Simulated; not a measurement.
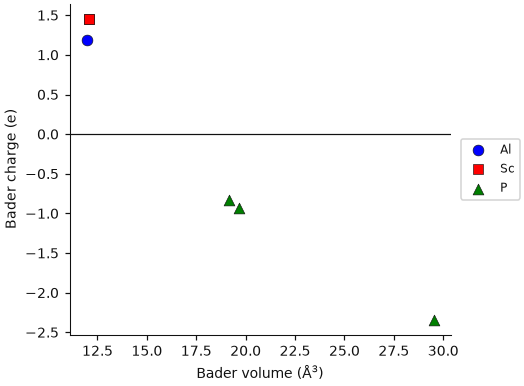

Bader charges of the atoms (positive: electrons lost), against the volumes of their basins.

System: Sc₂AlP₃, space group P-6m2, 6 atoms in the cell.

Method: DFT PBE, scalar-relativistic, plane waves, PAW, no spin polarisation, 12×12×6 k mesh, 420 eV cutoff, Gaussian smearing of 0.1 eV.

Which way does charge flow, and how much?

The Bader charges are Sc +1.46 e, Al +1.19 e and P from −2.34 to −0.83 e. Summed over the cell, Sc gives up most (2.9 e) and P takes most (4.1 e).

Which atoms take the most room?

P has the largest basins, 22.8 Å³ on average, and Al the smallest, 12.0 Å³.

Are all P atoms alike?

The charges of the P atoms differ by up to 1.51 e, so they sit on unlike sites.

The structure is an invented one, so it need not be a known or stable phase.

Time and hardware: the PBE single point behind this (6 atoms in its input) took 2.6 min of wall time on one thread of Intel Xeon at 2.7 GHz, with a peak memory of 0.61 GiB. The host was shared, so the time is rough. The program was a development build.
